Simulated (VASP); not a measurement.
# LaAuSb₂: density of states

LaAuSb₂, tetragonal, space group P4/nmm (No. 129), a = 4.456 Å and c = 10.177 Å. Calculated in VASP with the PBEsol functional (8 × 8 × 4 k-points). Zero is the Fermi level.

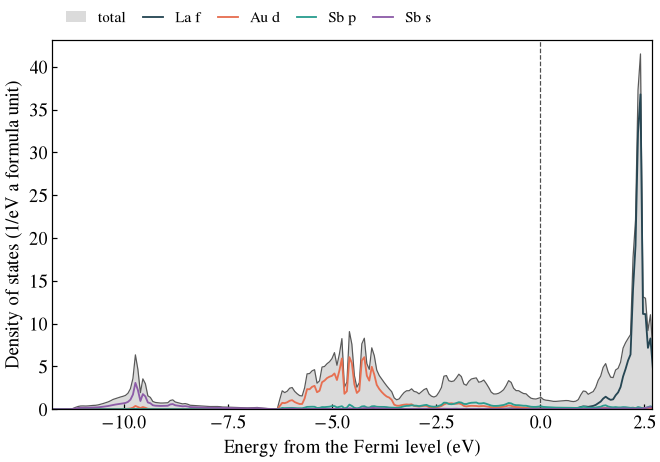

At the Fermi level there are 1.4 states per eV and formula unit. By $\gamma = \pi^2 k_B^2 N(E_F)/3$ this means an electronic heat capacity of 3.3 mJ/(mol K²) times the temperature, before electron–phonon coupling raises it. From about −6.3 eV up to zero the filled states follow one another without a break and hold 20 electrons a formula unit; taken together they are mainly Au d (about 45 %). The next group, from −11.2 to −6.5 eV, holds 4 electrons: mainly Sb s (about 50 %). The run's other 8 electrons a formula unit lie deeper. The curves by orbital and the shares of the total count only what lies inside spheres round the atoms; the rest lies between them. Spin–orbit coupling is left out; with Au and Sb in the crystal it would split and shift some of these bands. PBEsol puts the empty La 4f states 2 to 3 eV too low.

The run (VASP, SCF and DOS, PBEsol, LaSb2Au, 8 atoms, k-mesh 8×8×4, cutoff 400 eV) took 1.9 min on 4 MPI ranks of Intel Xeon 6975P-C (Granite Rapids), shared host.
